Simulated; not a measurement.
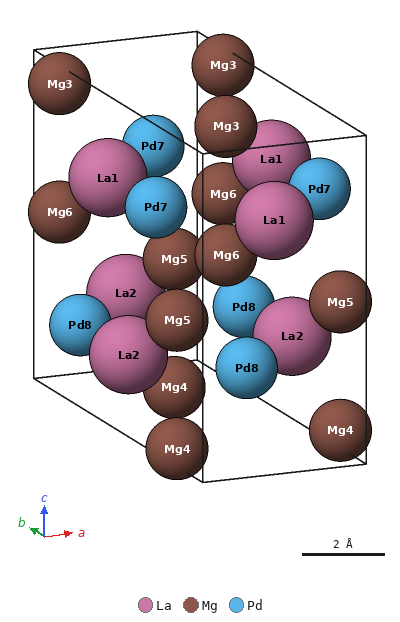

*The input geometry (spheres-only view of the cell 2 times as large as that of the calculation, set on its symmetry axes, seen slightly off an axis; atoms are numbered from 1 in the order of the input). An atom can appear more than once, as a periodic image.*

## Single-point calculation of LaMg2Pd

- system: LaMg2Pd (Cmcm, 8 atoms in the cell)
- method: DFT, PBE, plane waves, PAW, Ueff = 6 eV on La f, no spin polarisation

The structure derives from a Materials Project entry. Figures and captions count atoms from 1; the log counts them from 0 in places.

Output:
```
La: projections on atomic orbitals take those of the free atom [Kr 4d10] 4f0 5s2 5p6 5d1 6s2, of charge +0.00 (hamiltonian.pseudopotentials.projection_atoms); the dataset's partial waves leave at most 1.9e-5 of an orbital's norm unspanned inside its sphere
Mg: projections on atomic orbitals take those of the free atom [He] 2s2 2p6 3s2, of charge +0.00 (hamiltonian.pseudopotentials.projection_atoms); the dataset's partial waves leave at most 2.0e-8 of an orbital's norm unspanned inside its sphere
Pd: projections on atomic orbitals take those of the free atom [Ar 3d10] 4s2 4p6 4d10, of charge +0.00 (hamiltonian.pseudopotentials.projection_atoms); the dataset's partial waves leave at most 1.0e-5 of an orbital's norm unspanned inside its sphere
Engine: dft, aarch64-unknown-linux-gnu
Pseudopotentials: kind: paw
Pseudopotential: La, paw, valence charge 11, recommended cutoff 420 eV (normal), La.paw
Pseudopotential: Mg, paw, valence charge 10, recommended cutoff 420 eV (normal), Mg.paw
Pseudopotential: Pd, paw, valence charge 18, recommended cutoff 420 eV (normal), Pd.paw
Functional definition: PBE
  parameter kappa = 0.804
  parameter beta = 0.06672455060314922
  exchange = pbe_x(kappa = kappa, mu = beta*pi^2/3)
  correlation = pbe_c(beta = beta)
Crystal: 8 atoms, lattice volume = 191.717 Å³
Basis set: ecut = 420 eV, 3753 PW (Γ), exchange–correlation on 80×80×120 points (8 copies of the dense FFT grid, shifted against one another)
Bands: 59, of which v1, the nominal top of the filled ones, is band 49 counted from 1 (48 counted from 0)
Symmetry: 8 space group operations
Space group: Cmcm (ITA 63), of the structure as read, at distance tolerance 5.8e-5 Å
k-points: 63 of 256
Non-local potential: La, projectors of the file, l = 0: 3, l = 1: 2, l = 2: 2, l = 3: 3
Non-local potential: Mg, projectors of the file, l = 0: 3, l = 1: 2, l = 2: 1
Non-local potential: Pd, projectors of the file, l = 0: 2, l = 1: 2, l = 2: 2, l = 3: 1
PAW form: soft (Blöchl's): semilocal exchange-correlation on the pseudo side does not see the compensation charge
PAW one-centre angular grid: La, 590 points (default); XC on 64 Gauss nodes
PAW one-centre angular grid: Mg, 110 points (default); XC on 64 Gauss nodes
PAW one-centre angular grid: Pd, 590 points (default); XC on 64 Gauss nodes
Initial density: superposition of atomic densities (chi_scale 0.1, normalization cell, long waves of neutral atoms under a Hubbard term (reshape's long-wave potential 0.00 eV rms, cloud 3.46 Å wide))
Initial wavefunctions: pseudopotential atomic-orbital guess
Functional: x = pbe(κ = 0.804, μ = 0.2195149727645171), c = pbe(β = 0.06672455060314922)
SCF iter   1: F=—  HF=-34196.517247 eV  |F-HF|=—  |Δ(HF+E_count)|=         —  Δρ=4.05e-1  dr2=6.97e2  ethr=3.10e-3  ⟨swp⟩=10.0  Hψ=18172  notcnv=0
preconditioner: auto → Kerker (q_TF=auto, 2.440 Å⁻¹)  [metal: Δε(μ)=0.023 eV  Ē_g=3.521 eV  σ=0.050 eV  W_gap=0.26  n_scr=50 (ndim 8)  ℏωp=15.6 eV  f_vac=0.000  D(μ)=6.54/eV (n_scr^D=50)]
SCF iter   2: F=—  HF=-34169.731175 eV  |F-HF|=—  |Δ(HF+E_count)|=    2.68e1  Δρ=2.18e-1  dr2=1.02e2  ethr=3.10e-3  ⟨swp⟩=10.0  Hψ=23190  notcnv=0  defer=191  κ⁻¹=1.0e0(r=1)
SCF iter   3: F=—  HF=-34148.904438 eV  |F-HF|=—  |Δ(HF+E_count)|=    2.08e1  Δρ=8.42e-2  dr2=2.13e1  ethr=3.10e-3  ⟨swp⟩=5.1  Hψ=9696  notcnv=0  defer=201  κ⁻¹=8.0e-3(r=2)
SCF iter   4: F=—  HF=-34145.237609 eV  |F-HF|=—  |Δ(HF+E_count)|=    3.67e0  Δρ=2.04e-2  dr2=2.10e0  ethr=3.10e-3  ⟨swp⟩=4.7  Hψ=7673  notcnv=0  defer=199  κ⁻¹=2.2e-5(r=3)
SCF iter   5: F=—  HF=-34144.967580 eV  |F-HF|=—  |Δ(HF+E_count)|=   2.70e-1  Δρ=1.55e-2  dr2=9.34e-1  ethr=2.14e-3  ⟨swp⟩=3.0  Hψ=5077  notcnv=0  defer=202  κ⁻¹=8.9e-6(r=4)
SCF iter   6: F=—  HF=-34144.831281 eV  |F-HF|=—  |Δ(HF+E_count)|=   1.36e-1  Δρ=6.19e-3  dr2=1.17e-1  ethr=9.53e-4  ⟨swp⟩=4.3  Hψ=5679  notcnv=0  defer=203  κ⁻¹=1.2e-6(r=5)
SCF iter   7: F=—  HF=-34144.816431 eV  |F-HF|=—  |Δ(HF+E_count)|=   1.49e-2  Δρ=2.26e-3  dr2=1.20e-2  ethr=1.20e-4  ⟨swp⟩=3.1  Hψ=6131  notcnv=0  defer=202  κ⁻¹=1.3e-7(r=6)
SCF iter   8: F=—  HF=-34144.814665 eV  |F-HF|=—  |Δ(HF+E_count)|=   1.77e-3  Δρ=8.48e-4  dr2=1.42e-3  ethr=1.22e-5  ⟨swp⟩=2.1  Hψ=4949  notcnv=0  defer=202  κ⁻¹=4.4e-8(r=7)
SCF iter   9: F=—  HF=-34144.814389 eV  |F-HF|=—  |Δ(HF+E_count)|=   2.76e-4  Δρ=8.16e-5  dr2=1.04e-5  ethr=1.45e-6  ⟨swp⟩=2.0  Hψ=4565  notcnv=0  defer=202  κ⁻¹=3.7e-9(r=7)
SCF iter  10: F=—  HF=-34144.814487 eV  |F-HF|=—  |Δ(HF+E_count)|=   9.78e-5  Δρ=1.89e-4  dr2=1.19e-4  ethr=1.06e-8  ⟨swp⟩=3.1  Hψ=7690  notcnv=0  defer=202  κ⁻¹=1.3e-8(r=7)
SCF iter  11: F=—  HF=-34144.814471 eV  |F-HF|=—  |Δ(HF+E_count)|=   1.59e-5  Δρ=4.09e-5  dr2=6.34e-6  ethr=1.06e-8  ⟨swp⟩=3.0  Hψ=7102  notcnv=0  defer=202  κ⁻¹=4.4e-9(r=7)
SCF iter  12: F=—  HF=-34144.814471 eV  |F-HF|=—  |Δ(HF+E_count)|=   7.04e-7  Δρ=7.92e-6  dr2=2.65e-7  ethr=6.46e-9  ⟨swp⟩=2.0  Hψ=4596  notcnv=0  defer=202  κ⁻¹=1.4e-8(r=7)
SCF iter  13: F=-34144.814471 eV  HF=-34144.814471 eV  |F-HF|=1.29e-9  |Δ(HF+E_count)|=   4.80e-8  Δρ=1.26e-6  dr2=3.20e-9  ethr=1.02e-10  ⟨swp⟩=21.5  Hψ=24145  notcnv=0
SCF 1 converged in 13 iterations: F = -34144.814471 eV  dr2 = 3.20e-9
  greatest PAW one-centre occupation: 1.000 electrons in one spin orbital (limit 2), on the Mg atom at site 5 (counted from 0), in its partial waves of l = 0
```

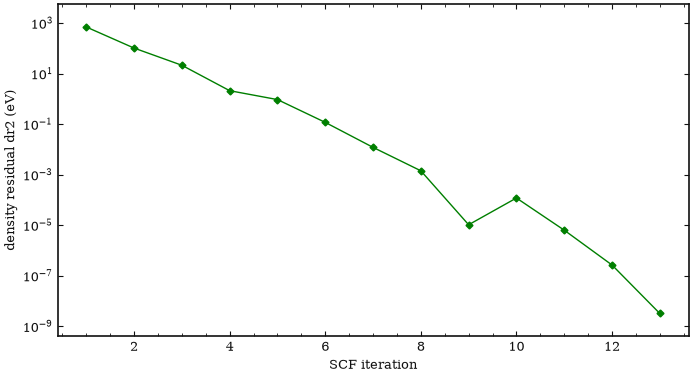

*Convergence of the self-consistent field: density residual dr2 against the SCF iteration.*

The residual comes down, with one marked jump up, by a factor of about 10, at step 10.

```
SCF converged after 13 iterations
Stability not checked: this state was not tested for a lower state beside it, because the mixer in use, unlike msr1, does not test its closes by its own steps (another_mixer; see scf.mixing.algorithm and scf.lower_state_search)
Free energy (F): -34144.814471 eV
Harris-Foulkes:  -34144.814471 eV  (|F-HF|=1.29e-9)
Internal energy: -34144.809227 eV  (E = F + TS)
E sigma→0 (E₀):  -34144.811849 eV
Entropy (-TS):   -0.005244 eV (-0.656 meV/atom)
Fermi energy:    10.105188 eV
--- Per-component energies (eV) ---
  E_band       = -1998.985879
  E_kinetic    = 1717.841756
  E_local      = -13026.617627  (includes V_loc(G=0)·N_el)
  E_nonlocal   = 999.582415
  E_hartree    = 5037.343010
  E_xc         = -733.296872
  E_vxc        = -869.461960  (∫ρ·V_xc dr)
  E_hubbard    = 0.312230  (on-site DFT+U / exact-exchange correction)
  E_vhub       = 0.310879  (the Hubbard potential's part of the band-sum identity)
  E_paw        = -19499.370569  (= ΣΔE_a)
  E_vpaw       = -895.327154  (= ΣTr[D̂ρ^β])
  E_aug_tail   = 0.000412  (compensation charges beyond the density's cutoff)
  E_ewald      = -8640.603982
  E_smearing   = -0.005244  (= −TS)
  E_closure    = 0.000000  (closes the sum)
  Σ components = -34144.814471   (vs F -34144.814471, Δ=0.00e0)
--- Forces (eV/Å), atoms counted from 1 ---
  atom   1  La     0.00000000    -0.01583375     0.00000000
  atom   2  La     0.00000000     0.01583375     0.00000000
  atom   3  Mg     0.00000000     0.00443716     0.01077234
  atom   4  Mg     0.00000000    -0.00443716    -0.01077234
  atom   5  Mg     0.00000000    -0.00443716     0.01077234
  atom   6  Mg     0.00000000     0.00443716    -0.01077234
  atom   7  Pd     0.00000000    -0.02614436     0.00000000
  atom   8  Pd     0.00000000     0.02614436     0.00000000
  max |Σ_I F_I| component: 3.47e-18 eV/Å
--- Stress (GPa, compression-positive) ---
        0.585949       0.000000       0.000000
        0.000000       1.190791       0.000000
        0.000000       0.000000       0.198664
  P = ⅓ Tr σ = 0.6585 GPa (6.585 kbar)
--- Band table (eV; the first three rows and the last of 63) ---
  k-point 0: bands = ["-74.4539", "-74.4539", "-65.4102", "-65.4097", "-65.4084", "-65.4081", "-40.2197", "-40.2197", "-40.1904", "-40.1903", "-40.1543", "-40.1542", "-32.1808", "-32.1799", "-32.1704", "-32.1700", "-32.1698", "-32.1687", "-32.1615", "-32.1612", "-32.1556", "-32.1544", "-32.1491", "-32.1477", "-23.1003", "-23.0901", "-6.8930", "-6.7969", "-6.7963", "-6.7070", "-6.6529", "-6.6347", "4.0306", "5.7284", "6.5095", "6.6906", "6.7183", "6.8496", "6.9202", "6.9208", "7.0699", "7.1877", "7.2068", "7.2207", "7.5043", "9.0191", "9.5443", "10.1864", "10.2674", "10.3210", "10.9928", "11.0527", "11.0651", "11.3481", "11.7677", "12.5275", "12.5580", "13.1855", "13.7996"]
  k-point 1: bands = ["-74.4539", "-74.4539", "-65.4101", "-65.4098", "-65.4084", "-65.4081", "-40.2197", "-40.2197", "-40.1904", "-40.1903", "-40.1543", "-40.1542", "-32.1807", "-32.1801", "-32.1703", "-32.1701", "-32.1696", "-32.1688", "-32.1615", "-32.1613", "-32.1554", "-32.1545", "-32.1489", "-32.1480", "-23.0988", "-23.0915", "-6.8714", "-6.8022", "-6.7917", "-6.7290", "-6.6502", "-6.6374", "4.1945", "5.2956", "6.5786", "6.6736", "6.7145", "6.8593", "6.8884", "6.9592", "7.0131", "7.1663", "7.1909", "7.2092", "8.0371", "9.0164", "9.5095", "10.0439", "10.3694", "10.4268", "10.8411", "11.0357", "11.2837", "11.2981", "11.4283", "12.3544", "12.6445", "13.3044", "13.9937"]
  k-point 2: bands = ["-74.4539", "-74.4539", "-65.4099", "-65.4099", "-65.4082", "-65.4082", "-40.2197", "-40.2197", "-40.1904", "-40.1904", "-40.1542", "-40.1542", "-32.1804", "-32.1804", "-32.1702", "-32.1702", "-32.1692", "-32.1692", "-32.1614", "-32.1614", "-32.1549", "-32.1549", "-32.1485", "-32.1485", "-23.0951", "-23.0951", "-6.8268", "-6.8268", "-6.7710", "-6.7710", "-6.6438", "-6.6438", "4.6533", "4.6533", "6.6429", "6.6429", "6.7488", "6.7488", "6.9533", "6.9533", "7.0586", "7.0586", "7.1993", "7.1993", "8.8197", "8.8197", "9.6168", "9.6168", "10.5601", "10.5601", "10.7106", "10.7106", "11.2620", "11.2620", "11.8366", "11.8366", "13.1564", "13.1564", "13.8107"]
  k-point 62: bands = ["-74.4541", "-74.4541", "-65.4098", "-65.4098", "-65.4086", "-65.4086", "-40.2194", "-40.2194", "-40.1900", "-40.1900", "-40.1544", "-40.1544", "-32.1759", "-32.1759", "-32.1741", "-32.1741", "-32.1707", "-32.1707", "-32.1609", "-32.1609", "-32.1549", "-32.1549", "-32.1483", "-32.1483", "-23.0926", "-23.0926", "-6.8659", "-6.8659", "-6.7812", "-6.7812", "-6.6379", "-6.6379", "5.4760", "5.4760", "6.2881", "6.2881", "6.8108", "6.8108", "6.8155", "6.8155", "7.0240", "7.0240", "7.2492", "7.2492", "7.6936", "7.6936", "9.1703", "9.1703", "10.7433", "10.7433", "11.4486", "11.4486", "11.8895", "11.8895", "12.8482", "12.8482", "13.1418", "13.1418", "13.6685"]
Occupation matrices written to [file]
```

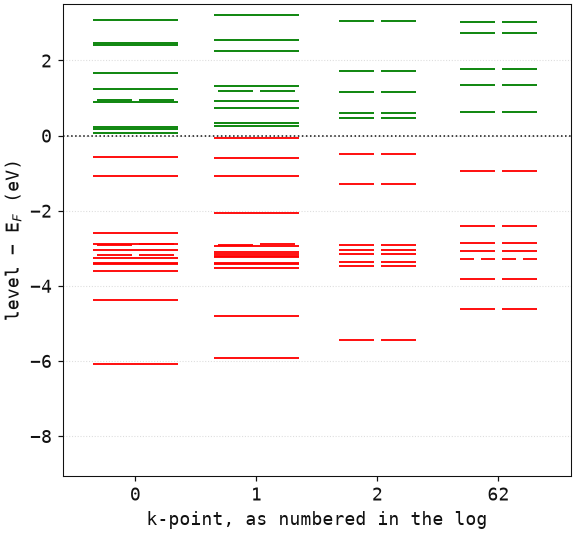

*Kohn–Sham levels near the Fermi level (dotted) at the few k-points that the log prints; levels within 0.02 eV of each other stand side by side.*

The system is metallic on the full mesh.

This output came from the following input.

Input:
```yaml
crystal:
  lattice:
    - [2.1792136378, -5.2689413234, 0.0]
    - [2.1792136378, 5.2689413234, 0.0]
    - [0.0, 0.0, 8.348498403]
  atoms:
    - { symbol: La, position: [0.439105084, 0.560894916, 0.75] }
    - { symbol: La, position: [0.560894916, 0.439105084, 0.25] }
    - { symbol: Mg, position: [0.1526845103, 0.8473154897, 0.9454184568] }
    - { symbol: Mg, position: [0.8473154897, 0.1526845103, 0.0545815432] }
    - { symbol: Mg, position: [0.8473154897, 0.1526845103, 0.4454184568] }
    - { symbol: Mg, position: [0.1526845103, 0.8473154897, 0.5545815432] }
    - { symbol: Pd, position: [0.7234717939, 0.2765282061, 0.75] }
    - { symbol: Pd, position: [0.2765282061, 0.7234717939, 0.25] }
basis:
  ecutwfc: 420
kpoints:
  mp_grid: { grid: [8, 8, 4] }
hamiltonian:
  xc: pbe
  hubbard: { sites: [{ species: La, l: f, u_eff: 6.0 }], double_counting: fll }
scf:
  occupations: { method: gaussian, width: 0.05 }
  mixing: { algorithm: anderson, beta: 0.5 }
output:
  forces: true
  eigenvalues: true
  stress: true
```

Command:
```bash
dft run input.yaml --threads 8 --pin off --max-ram 14336MiB --backend cpu --events-out ev --progress --plain --runs-dir out
```

Summary:

- outcome: converged
- space group (tolerance 0.01 Å): Cmcm (63)
- electrons treated: 98
- free energy: −34144.8145 eV
- Fermi energy: 10.105 eV
- gap on the k-point mesh: none (metallic)
- pressure: 0.66 GPa
- largest force (length of the vector): 0.026 eV/Å
- hardware: 8 threads of Arm Neoverse V2, 24 GiB of memory available, shared host
- wall time: 9.5 s (CPU time 73 s)
- peak memory: 1.6 GiB

Notes:

Settings chosen away from the usual ones: hamiltonian.hubbard set to {"sites": [{"species": "La", "l": "f", "u_eff": 6.0}], "double_counting": "fll"}; scf.mixing.algorithm set to anderson; scf.mixing.beta set to 0.5.
